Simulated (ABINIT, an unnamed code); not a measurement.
## MgTl (Pm-3m): from the cell to the phonon bands

How does MgTl (Pm-3m) vibrate, and is this structure a minimum?

Method: DFT LDA, scalar-relativistic, plane waves, HGH norm-conserving pseudopotentials, in ABINIT 10.8.3.

The database entry behind the starting cell differs from later determinations by our own check (0.1 to 0.3 % short, probably kX units), so it need not match the best structure at ambient conditions.

### Step 1. The structure

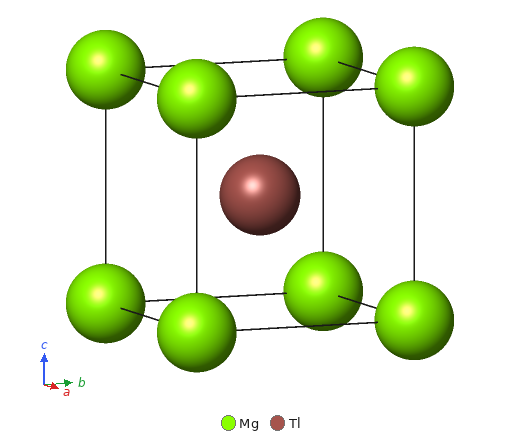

The starting structure, seen slightly off an axis (magnesium green, thallium brown). Some periodic images of atoms are drawn too.

### Step 2. Relaxing the cell and atoms

The harmonic expansion needs vanishing forces, and a free crystal bears no stress, so cell and atoms are brought to rest. Stress is more sensitive to the basis than forces are: the last 3 Ha under the cutoff are smoothed with ecutsm, and the cutoff is raised above that of the later runs.

The starting cell comes from a relaxation made beforehand in the unnamed code (LDA, PseudoDojo NC).

The input, relax.abi:

```
# relaxation
ionmov 2
optcell 2
dilatmx 1.08
ntime 40
tolmxf 1.0d-05
tolvrs 1.0d-14
prtwf 0
prtden 0
chksymtnons 0

# basis, mesh and filling
ecut 38.0
ecutsm 3.0
ixc 7
ngkpt 10 10 10
nshiftk 1
shiftk 0.0 0.0 0.0
istwfk *1
occopt 6
tsmear 0.01
nband 8
nstep 100
diemac 1000000.0
prtebands 0
prtgsr 0
useylm 1

# cell and atoms
acell 3*1.0 Angstrom
rprim 
    3.569997529 0.0 0.0
    0.0 3.569997529 0.0
    0.0 0.0 3.569997529
ntypat 2
znucl 12 81
natom 2
typat 1 2
xred 
    0.0 0.0 0.0
    0.5 0.5 0.5
pp_dirpath "./pseudo"
pseudos "Mg.hgh, Tl.hgh"
```

Command:

```sh
> OMP_NUM_THREADS=1 mpirun -n 4 abinit relax.abi > relax.log
```

Numbers of over 12 decimals in the logs are rounded to 6 here.

relax.abo, the main output file:

```text
[banners, grids, parts of the stress and lines that vanish by symmetry left out]
- input  file    -> relax.abi
- output file    -> relax.abo
- root for input  files -> relaxi
[...]
Symmetries : space group Pm -3 m (#221); Bravais cP (primitive cubic)
[...]
mpw =        4385          nfft =       91125          nkpt =          56
[...]
== DATASET  1 ==================================================================
[...]
cutoff_energies: {ecut:  38.0, pawecutdg:  -1.0, }
[...]
Exchange-correlation functional for the present dataset will be:
  LDA: Perdew-Wang 92 LSD fit to Ceperley-Alder data - ixc=7
[...]
ETOT  1  -3.065321    -3.065E+00 3.155E-02 1.332E+02
 ETOT  2  -3.080704    -1.538E-02 4.448E-04 1.161E+01
 ETOT  3  -3.081329    -6.245E-04 7.625E-05 2.474E-02
 ETOT  4  -3.081330    -7.779E-07 2.291E-05 6.029E-04
 ETOT  5  -3.081330    -2.304E-08 2.272E-06 2.160E-05
[...]
At SCF step   10       vres2   =  1.34E-16 < tolvrs=  1.00E-14 =>converged.
[...]
sigma(1 1)=  9.57030700E-05  sigma(3 2)=  0.00000000E+00
  sigma(2 2)=  9.57030700E-05  sigma(3 1)=  0.00000000E+00
  sigma(3 3)=  9.57030700E-05  sigma(2 1)=  0.00000000E+00
[...]
convergence: {deltae: -1.465E-14, res2:  1.342E-16, residm:  3.570E-09, diffor: null, }
etotal    :  -3.08132960E+00
[...]
ETOT  1  -3.081569    -3.082E+00 3.404E-08 5.734E-03
[...]
At SCF step    7       vres2   =  1.60E-15 < tolvrs=  1.00E-14 =>converged.
[...]
sigma(1 1)=  8.58832924E-05  sigma(3 2)=  0.00000000E+00
  sigma(2 2)=  8.58832924E-05  sigma(3 1)=  0.00000000E+00
  sigma(3 3)=  8.58832924E-05  sigma(2 1)=  0.00000000E+00
[...]
convergence: {deltae: -6.350E-14, res2:  1.596E-15, residm:  4.759E-13, diffor: null, }
etotal    :  -3.08156914E+00
[...]
ETOT  1  -3.082393    -3.082E+00 9.964E-04 3.175E-01
[...]
At SCF step    8       vres2   =  5.02E-16 < tolvrs=  1.00E-14 =>converged.
[...]
sigma(1 1)= -1.10044951E-05  sigma(3 2)=  0.00000000E+00
  sigma(2 2)= -1.10044951E-05  sigma(3 1)=  0.00000000E+00
  sigma(3 3)= -1.10044951E-05  sigma(2 1)=  0.00000000E+00
[...]
convergence: {deltae:  1.421E-14, res2:  5.020E-16, residm:  2.145E-13, diffor: null, }
etotal    :  -3.08241063E+00
[...]
ETOT  1  -3.082421    -3.082E+00 5.300E-09 3.677E-03
[...]
At SCF step    7       vres2   =  2.00E-15 < tolvrs=  1.00E-14 =>converged.
[...]
sigma(1 1)=  9.99991243E-07  sigma(3 2)=  0.00000000E+00
  sigma(2 2)=  9.99991243E-07  sigma(3 1)=  0.00000000E+00
  sigma(3 3)=  9.99991243E-07  sigma(2 1)=  0.00000000E+00
[...]
convergence: {deltae:  3.109E-14, res2:  2.004E-15, residm:  3.769E-15, diffor: null, }
etotal    :  -3.08242137E+00
[...]
ETOT  1  -3.082421    -3.082E+00 2.277E-09 2.583E-05
[...]
ETOT  5  -3.082421    -9.104E-14 2.026E-15 3.330E-13
 ETOT  6  -3.082421     1.199E-14 2.365E-15 1.667E-15
 At SCF step    6       vres2   =  1.67E-15 < tolvrs=  1.00E-14 =>converged.
[...]
sigma(1 1)=  9.84699448E-09  sigma(3 2)=  0.00000000E+00
  sigma(2 2)=  9.84699448E-09  sigma(3 1)=  0.00000000E+00
  sigma(3 3)=  9.84699448E-09  sigma(2 1)=  0.00000000E+00
[...]
convergence: {deltae:  1.199E-14, res2:  1.667E-15, residm:  2.365E-15, diffor: null, }
etotal    :  -3.08242146E+00
[...]
At Broyd/MD step   5, gradients are converged :
[...]
sigma(1 1)=  9.84699448E-09  sigma(3 2)=  0.00000000E+00
  sigma(2 2)=  9.84699448E-09  sigma(3 1)=  0.00000000E+00
  sigma(3 3)=  9.84699448E-09  sigma(2 1)=  0.00000000E+00
[...]
- sigma(1 1)=  2.89708580E-04  sigma(3 2)=  0.00000000E+00
- sigma(2 2)=  2.89708580E-04  sigma(3 1)=  0.00000000E+00
- sigma(3 3)=  2.89708580E-04  sigma(2 1)=  0.00000000E+00
[...]
fcart     -0.0000000000E+00 -0.0000000000E+00 -0.0000000000E+00
           strten      9.8469944792E-09  9.8469944788E-09  9.8469944790E-09
================================================================================

[key lines of the parts left out:]
pressure_GPa:  -2.8971E-04
Total energy (etotal) [Ha]= -3.08242146019893E+00
```

Elapsed: 22 s, on 4 MPI ranks of AMD EPYC 9R45, shared host.

Relaxation path:

```
step  energy less that of the first step (eV)  largest force (eV/Å)  volume (Å³)
   1                                   0.0000                0.0000        45.50
   2                                  -0.0065                0.0000        45.11
   3                                  -0.0294                0.0000        42.04
   4                                  -0.0297                0.0000        42.36
   5                                  -0.0297                0.0000        42.33
```

```
conventional cell, symmetrised  before  after  change
                         a (Å)   3.570  3.485  -2.4 %
                         b (Å)   3.570  3.485  -2.4 %
                         c (Å)   3.570  3.485  -2.4 %
              volume (Å³/atom)   22.75  21.17  -7.0 %
```

Final coordinates:

```xyz
2
Lattice="3.4852 0.0000 0.0000 0.0000 3.4852 0.0000 0.0000 0.0000 3.4852" Properties=species:S:1:pos:R:3 pbc="T T T"
Mg    0.0000    0.0000    0.0000
Tl    1.7426    1.7426    1.7426
```

Read from the output:

```
volume per atom   : 21.17 Å³
pressure          : -2.90e-4 GPa
gap on the k-mesh : 0 eV
```

The volume changes by -7.0 % from the cell with which this run began.

### Step 3. Ground state

The response is built on these wavefunctions, so the potential is converged far more tightly than an energy would need. Occupations are smeared.

The input, gs.abi:

```
# ground state
tolvrs 1.0d-16
prtden 1
prtwf 1

# basis, mesh and filling
ecut 30.0
ixc 7
ngkpt 10 10 10
nshiftk 1
shiftk 0.0 0.0 0.0
istwfk *1
occopt 6
tsmear 0.01
nband 8
nstep 100
diemac 1000000.0
prtebands 0
prtgsr 0
useylm 1

# cell and atoms
acell 3*1.0 Angstrom
rprim 
    3.485161366 0.0 0.0
    0.0 3.485161366 0.0
    0.0 0.0 3.485161366
ntypat 2
znucl 12 81
natom 2
typat 1 2
xred 
    0.0 0.0 0.0
    0.5 0.5 0.5
pp_dirpath "./pseudo"
pseudos "Mg.hgh, Tl.hgh"
```

Command:

```sh
> OMP_NUM_THREADS=1 mpirun -n 4 abinit gs.abi > gs.log
```

gs.abo, the main output file:

```text
[banners, grids, parts of the stress and lines that vanish by symmetry left out]
- input  file    -> gs.abi
- output file    -> gs.abo
- root for input  files -> gsi
[...]
Symmetries : space group Pm -3 m (#221); Bravais cP (primitive cubic)
[...]
mpw =        2284          nfft =       46656          nkpt =          56
[...]
== DATASET  1 ==================================================================
[...]
cutoff_energies: {ecut:  30.0, pawecutdg:  -1.0, }
[...]
Exchange-correlation functional for the present dataset will be:
  LDA: Perdew-Wang 92 LSD fit to Ceperley-Alder data - ixc=7
[...]
ETOT  1  -3.067781    -3.068E+00 2.126E-02 6.325E+01
 ETOT  2  -3.081906    -1.413E-02 5.003E-04 5.230E+00
 ETOT  3  -3.082421    -5.149E-04 1.982E-04 1.323E-02
 ETOT  4  -3.082421    -8.657E-07 1.577E-04 2.583E-04
 ETOT  5  -3.082421    -1.601E-08 8.522E-05 8.004E-06
[...]
ETOT  9  -3.082421    -4.441E-16 9.673E-06 5.317E-15
 ETOT 10  -3.082421    -3.375E-14 1.074E-05 5.900E-17
 At SCF step   10       vres2   =  5.90E-17 < tolvrs=  1.00E-16 =>converged.
[...]
sigma(1 1)=  1.04282526E-08  sigma(3 2)=  0.00000000E+00
  sigma(2 2)=  1.04282526E-08  sigma(3 1)=  0.00000000E+00
  sigma(3 3)=  1.04282526E-08  sigma(2 1)=  0.00000000E+00
[...]
convergence: {deltae: -3.375E-14, res2:  5.900E-17, residm:  1.074E-05, diffor: null, }
etotal    :  -3.08242144E+00
[...]
sigma(1 1)=  1.04282526E-08  sigma(3 2)=  0.00000000E+00
  sigma(2 2)=  1.04282526E-08  sigma(3 1)=  0.00000000E+00
  sigma(3 3)=  1.04282526E-08  sigma(2 1)=  0.00000000E+00
[...]
- sigma(1 1)=  3.06809785E-04  sigma(3 2)=  0.00000000E+00
- sigma(2 2)=  3.06809785E-04  sigma(3 1)=  0.00000000E+00
- sigma(3 3)=  3.06809785E-04  sigma(2 1)=  0.00000000E+00
[...]
fcart     -0.0000000000E+00 -0.0000000000E+00 -0.0000000000E+00
           strten      1.0428252616E-08  1.0428252616E-08  1.0428252616E-08
================================================================================

[key lines of the parts left out:]
pressure_GPa:  -3.0681E-04
```

Wall time 4 s (4 MPI ranks); 15 s of CPU time.

Read from the output:

```yaml
pressure: -3.07e-4 GPa
```

The cell stands at -3.1e-4 GPa, close enough for phonons.

### Step 4. Zone-centre response

At q = 0 one unit cell holds all displacements. The response is solved for single atoms along the cell's directions, and symmetry skips those that follow from others. The crystal is treated as a metal, which screens a static field, so no field response is asked.

The input, dfpt_gamma.abi:

```

# common to the responses
getwfk_filepath "gso_WFK"
kptopt 2
nqpt 1
qpt 0.0 0.0 0.0
asr 0
chneut 0

# displacements
rfphon 1
rfatpol 1 2
rfdir 1 1 1
tolvrs 1.0d-10
prtwf 0
prtpot 1

# basis, mesh and filling
ecut 30.0
ixc 7
ngkpt 10 10 10
nshiftk 1
shiftk 0.0 0.0 0.0
istwfk *1
occopt 6
tsmear 0.01
nband 8
nstep 100
diemac 1000000.0
prtebands 0
prtgsr 0
useylm 1

# cell and atoms
acell 3*1.0 Angstrom
rprim 
    3.485161366 0.0 0.0
    0.0 3.485161366 0.0
    0.0 0.0 3.485161366
ntypat 2
znucl 12 81
natom 2
typat 1 2
xred 
    0.0 0.0 0.0
    0.5 0.5 0.5
pp_dirpath "./pseudo"
pseudos "Mg.hgh, Tl.hgh"
```

Command:

```sh
> OMP_NUM_THREADS=1 mpirun -n 4 abinit dfpt_gamma.abi > dfpt_gamma.log
```

dfpt_gamma.abo, the main output file:

```text
[banners, grids, parts of the stress and lines that vanish by symmetry left out]
- input  file    -> dfpt_gamma.abi
- output file    -> dfpt_gamma.abo
- root for input  files -> dfpt_gammai
- root for output files -> dfpt_gammao

 Symmetries : space group Pm -3 m (#221); Bravais cP (primitive cubic)
================================================================================
 Values of the parameters that define the memory need of the present run (RF).
     intxc =       0      iscf =       7    lmnmax =      14     lnmax =       6
     mgfft =      36  mpssoang =       3    mqgrid =    3001     natom =       2
  nloc_mem =       1    nspden =       1   nspinor =       1    nsppol =       1
      nsym =      48    n1xccc =       0    ntypat =       2    occopt =       6
   xclevel =       1
-    mband =           8        mffmem =           1         mkmem =         126
-   mkqmem =         126        mk1mem =         126           mpw =        2284
      nfft =       46656          nkpt =         504
- my_mband =           8
================================================================================
================================================================================

--------------------------------------------------------------------------------
------------- Echo of variables that govern the present computation ------------
--------------------------------------------------------------------------------
-
- outvars: echo of selected default values
-   iomode0 =  0 , fftalg0 =312 , wfoptalg0 =  0
-
- outvars: echo of global parameters not present in the input file
-  max_nthreads =    1
-
 -outvars: echo values of preprocessed input variables
 [... echo left out ...]
================================================================================

 chkinp: Checking input parameters for consistency.

[...]
== DATASET  1 ==================================================================
-   mpi_nproc: 4, omp_nthreads: 1 (-1 if OMP is not activated)

--- !DatasetInfo
iteration_state: {dtset: 1, }
dimensions: {natom: 2, nkpt: 504, mband: 8, nsppol: 1, nspinor: 1, nspden: 1, mpw: 2284, }
cutoff_energies: {ecut:  30.0, pawecutdg:  -1.0, }
electrons: {nelect:   5.00000000E+00, charge:   0.00000000E+00, occopt:   6.00000000E+00, tsmear:   1.00000000E-02, }
meta: {optdriver: 1, rfphon: 1, }
...

 mkfilename: getwfk from: gso_WFK

 Exchange-correlation functional for the present dataset will be:
  LDA: Perdew-Wang 92 LSD fit to Ceperley-Alder data - ixc=7
 Citation for XC functional:
  J.P.Perdew and Y.Wang, PRB 45, 13244 (1992)

 Real(R)+Recip(G) space primitive vectors, cartesian coordinates (Bohr,Bohr^-1):
 R(1)=  6.5860005  0.0000000  0.0000000  G(1)=  0.1518372  0.0000000  0.0000000
 R(2)=  0.0000000  6.5860005  0.0000000  G(2)=  0.0000000  0.1518372  0.0000000
 R(3)=  0.0000000  0.0000000  6.5860005  G(3)=  0.0000000  0.0000000  0.1518372
 Unit cell volume ucvol=  2.8567042E+02 bohr^3
 Angles (23,13,12)=  9.00000000E+01  9.00000000E+01  9.00000000E+01 degrees
 setup1 : take into account q-point for computing boxcut.

 getcut: wavevector=  0.0000  0.0000  0.0000  ngfft=  36  36  36
         ecut(hartree)=     30.000   => boxcut(ratio)=   2.21695

 getcut : COMMENT -
  Note that boxcut > 2.2 ; recall that boxcut=Gcut(box)/Gcut(sphere) = 2
  is sufficient for exact treatment of convolution.
  Such a large boxcut is a waste : you could raise ecut
  e.g. ecut=   36.861351 Hartrees makes boxcut=2

--- Pseudopotential description ------------------------------------------------
- pspini: atom type   1  psp file is ./pseudo/Mg.hgh

- pspini: atom type   2  psp file is ./pseudo/Tl.hgh

  -2.26963728E+01                                ecore*ucvol(ha*bohr**3)
--------------------------------------------------------------------------------

 ==>  initialize data related to q vector <==

 The list of irreducible perturbations for this q vector is:
    1)    idir= 1    ipert=   1
    2)    idir= 1    ipert=   2

[...]
The perturbation idir=   2  ipert=   1 is
 symmetric of a previously calculated perturbation.
 So, its SCF calculation is not needed.

 The perturbation idir=   3  ipert=   1 is
 symmetric of a previously calculated perturbation.
 So, its SCF calculation is not needed.

 The perturbation idir=   2  ipert=   2 is
 symmetric of a previously calculated perturbation.
 So, its SCF calculation is not needed.

 The perturbation idir=   3  ipert=   2 is
 symmetric of a previously calculated perturbation.
 So, its SCF calculation is not needed.

--------------------------------------------------------------------------------
 Perturbation wavevector (in red.coord.)   0.000000  0.000000  0.000000
 Perturbation : displacement of atom   1   along direction   1
 Found     8 symmetries that leave the perturbation invariant.

[...]
dfpt_looppert : total number of electrons, from k and k+q
  fully or partially occupied states are    5.000000E+00 and    5.000000E+00.
 Initialisation of the first-order wave-functions :
  ireadwf=   0

--- !BeginCycle
iteration_state: {dtset: 1, }
solver: {iscf: 7, nstep: 100, nline: 4, wfoptalg: 0, }
tolerances: {tolvrs: 1.00E-10, }
...

     iter   2DEtotal(Ha)        deltaE(Ha) residm    vres2
-ETOT  1   1.277478     -5.919E+00 1.166E-01 1.703E+03
 ETOT  2  0.936678     -3.408E-01 4.081E-03 6.930E+01
 ETOT  3  0.921715     -1.496E-02 1.680E-04 3.688E-01
 ETOT  4  0.921626     -8.955E-05 3.123E-06 2.436E-03
 ETOT  5  0.921625     -5.603E-07 3.504E-08 7.368E-06
[...]
At SCF step    8       vres2   =  3.06E-12 < tolvrs=  1.00E-10 =>converged.
[...]
Mean square residual over all n,k,spin=   99.464E-18; max=  16.107E-15

 Thirteen components of 2nd-order total energy (hartree) are
 1,2,3: 0th-order hamiltonian combined with 1st-order wavefunctions
     kin0=   7.05103916E+00 eigvalue=  -2.81613198E-01  local=  -4.30044022E+00
 4,5,6: 1st-order hamiltonian combined with 1st and 0th-order wfs
 loc psp =   5.63995912E+00  Hartree=   6.95753389E-01     xc=  -5.24814721E-01
 note that "loc psp" includes a xc core correction that could be resolved
 7,8,9: eventually, occupation + non-local contributions
    edocc=   4.94423499E-01     enl0=   3.14087521E+00   enl1=  -1.81904054E+01
 1-9 gives the relaxation energy (to be shifted if some occ is /=2.0)
   erelax=  -6.27522315E+00
 10,11,12 Non-relaxation  contributions : frozen-wavefunctions and Ewald
 fr.local=  -8.43424598E+00 fr.nonlo=   1.18150087E+01  Ewald=   3.81608554E+00
 13,14 Frozen wf xc core corrections (1) and (2)
 frxc 1  =   0.00000000E+00  frxc 2 =   0.00000000E+00
 Resulting in :
 2DEtotal=    0.9216251287E+00 Ha. Also 2DEtotal=    0.250786973514E+02 eV
    (2DErelax=   -6.2752231537E+00 Ha. 2DEnonrelax=    7.1968482824E+00 Ha)
    (  non-var. 2DEtotal :    9.2162514852E-01 Ha)

[...]
Perturbation wavevector (in red.coord.)   0.000000  0.000000  0.000000
 Perturbation : displacement of atom   2   along direction   1
 Found     8 symmetries that leave the perturbation invariant.

--------------------------------------------------------------------------------

--------------------------------------------------------------------------------

 dfpt_looppert : total number of electrons, from k and k+q
  fully or partially occupied states are    5.000000E+00 and    5.000000E+00.
 Initialisation of the first-order wave-functions :
  ireadwf=   0

--- !BeginCycle
iteration_state: {dtset: 1, }
solver: {iscf: 7, nstep: 100, nline: 4, wfoptalg: 0, }
tolerances: {tolvrs: 1.00E-10, }
...

     iter   2DEtotal(Ha)        deltaE(Ha) residm    vres2
-ETOT  1   2.631668     -1.941E+01 1.855E-01 7.121E+03
[...]
ETOT  7  0.921623     -7.438E-11 4.522E-12 1.534E-09
 ETOT  8  0.921623     -2.807E-13 1.985E-14 8.784E-12

 At SCF step    8       vres2   =  8.78E-12 < tolvrs=  1.00E-10 =>converged.
[...]
Mean square residual over all n,k,spin=   21.636E-17; max=  19.848E-15

 Thirteen components of 2nd-order total energy (hartree) are
 1,2,3: 0th-order hamiltonian combined with 1st-order wavefunctions
     kin0=   2.37370983E+01 eigvalue=  -1.02186846E-01  local=  -1.19087216E+01
 4,5,6: 1st-order hamiltonian combined with 1st and 0th-order wfs
 loc psp =   5.32546818E+00  Hartree=   3.76688255E+00     xc=  -2.68919540E+00
 note that "loc psp" includes a xc core correction that could be resolved
 7,8,9: eventually, occupation + non-local contributions
    edocc=   3.52028713E+00     enl0=   4.80019253E+00   enl1=  -4.75741819E+01
 1-9 gives the relaxation energy (to be shifted if some occ is /=2.0)
   erelax=  -2.11243570E+01
 10,11,12 Non-relaxation  contributions : frozen-wavefunctions and Ewald
 fr.local=  -6.41502860E+00 fr.nonlo=   2.46449226E+01  Ewald=   3.81608554E+00
 13,14 Frozen wf xc core corrections (1) and (2)
 frxc 1  =   0.00000000E+00  frxc 2 =   0.00000000E+00
 Resulting in :
 2DEtotal=    0.9216225582E+00 Ha. Also 2DEtotal=    0.250786274042E+02 eV
    (2DErelax=   -2.1124356996E+01 Ha. 2DEnonrelax=    2.2045979554E+01 Ha)
    (  non-var. 2DEtotal :    9.2162270861E-01 Ha)

[...]
---- first-order wavefunction calculations are completed ----

 ==> Compute Derivative Database <==

 [... matrices left out ...]
  Phonon wavevector (reduced coordinates) :  0.00000  0.00000  0.00000
 Phonon energies in Hartree :
  -1.158056E-06 -1.158055E-06 -1.158053E-06  7.325332E-04  7.325332E-04
   7.325332E-04
 Phonon frequencies in cm-1    :
- -2.541639E-01 -2.541638E-01 -2.541632E-01  1.607724E+02  1.607724E+02
-  1.607724E+02

== END DATASET(S) ==============================================================
================================================================================

 -outvars: echo values of variables after computation
            acell      1.8897261259E+00  1.8897261259E+00  1.8897261259E+00 Bohr
           etotal      9.2162255820E-01
            fcart      0.0000000000E+00  0.0000000000E+00  0.0000000000E+00
           strten      0.0000000000E+00  0.0000000000E+00  0.0000000000E+00
================================================================================
```

It took 11 s on 4 MPI ranks; 44 s of CPU time.

This step gave:

```yaml
largest_acoustic_frequency_at_the_zone_centre_before_the_sum_rule: -0.25 cm⁻¹
highest_optical_zone_centre_mode_no_lo_to_term: 160.8 cm⁻¹
lowest_optical_zone_centre_mode: 160.8 cm⁻¹
```

The acoustic modes at Γ come out as far as 0.2 cm⁻¹ from zero, where they should vanish, a small numerical error.

(Continued in part 2 of 3.)

[Host names and launcher messages were left out of these logs when they were recorded.]

[Logs are printed without paths, hosts, clocks, repeated set-up lines and the standing remarks that a program may print on its own settings, such as how far it seeks lower states.]

[Hosts, paths, dates, database ids (printed as entryN), source tags and the programs' standing remarks are cut or masked in the printed files.]
